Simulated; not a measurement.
# Electron bands of ZnO

Zincite (ZnO), hexagonal, space group P6₃mc (No. 186), a = 3.249 Å and c = 5.206 Å. The bands below were computed with PBE (a plane-wave cutoff of 420 eV and 9 × 9 × 6 k-points). Dots are the computed points. Zero is the top of the valence band.

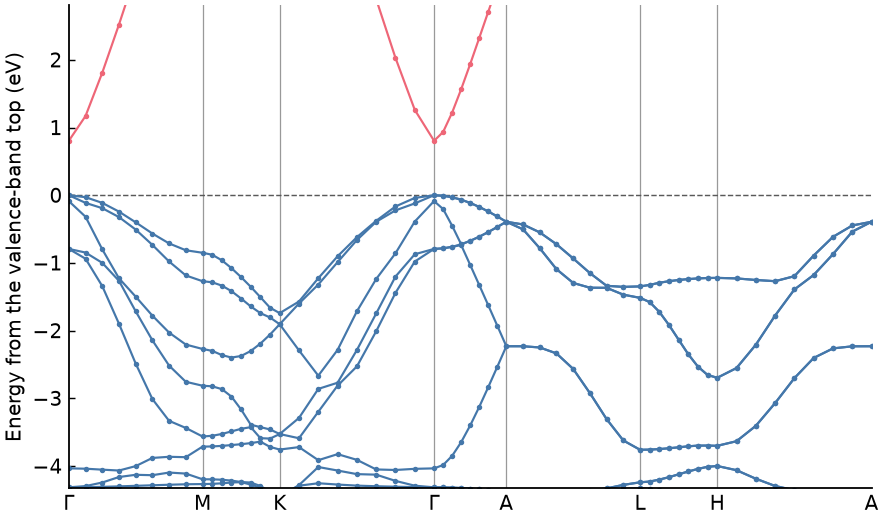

Both band edges lie at Γ on this path. The gap is 0.80 eV and direct on this path, to within 0.01 eV. Gaps from PBE tend to fall short of measured ones, often by a third or more.

| point | highest filled (eV) | lowest empty (eV) | difference (eV) |
| --- | --- | --- | --- |
| Γ | 0.00 | 0.80 | 0.80 |
| M | −0.85 | 5.79 | 6.64 |
| K | −1.74 | 7.70 | 9.44 |
| A | −0.39 | 3.47 | 3.86 |
| L | −1.35 | 5.74 | 7.09 |
| H | −1.22 | 8.02 | 9.24 |

Some of these levels lie outside the frame of the plot.

What the underlying runs cost (PBE, ZnO, 4 atoms, k-mesh 9×9×6, cutoff 420 eV), all on 4 threads of Arm Neoverse V2, shared host:

| run | dense mesh | wall time |
| --- | --- | --- |
| SCF | – | 1.5 s |
| SCF, dense-mesh levels and bands, from a saved state | 12×12×6 | 4 s |
